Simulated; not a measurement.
# How the lattice of Mg takes up heat

Mg, cubic, space group Fm3̄m (No. 225), a = 4.493 Å. The phonons behind the curve were computed with PBEsol by density-functional perturbation theory on 4 × 4 × 4 wavevectors, at the computed lattice constants.

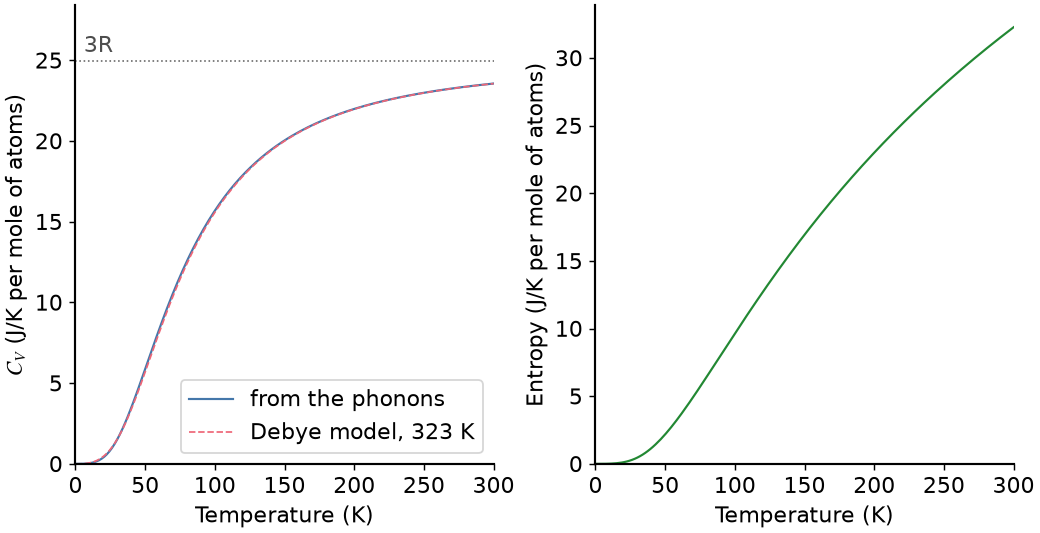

At 300 K the heat capacity is 23.6 J/K per mole of atoms, 94 % of the classical 3R = 24.9. Half of 3R is reached at 79 K and 90 % at 219 K. The highest phonon frequency is 244 cm⁻¹, which corresponds to 351 K: far below that temperature the stiffest modes are hardly excited. The dashed line is a Debye model with 323 K, taken from the second moment of the spectrum. It departs most near 58 K, where it is 0.2 J/K lower than the sum over the computed modes. The vibrational entropy at 300 K is 32.3 J/K per mole of atoms. All of this is harmonic, at constant volume.

Mg normally takes another structure (P6₃/mmc).

The underlying crystal structure is not the ambient form of Mg, or its cell was measured under non-ambient conditions.

Run time: 43 s on 2 threads of AMD EPYC 9R45 (Zen 5), shared host (DFPT phonons, PBEsol, Mg, 1 atom, k-mesh 16×16×16, cutoff 420 eV, q-mesh 4×4×4).
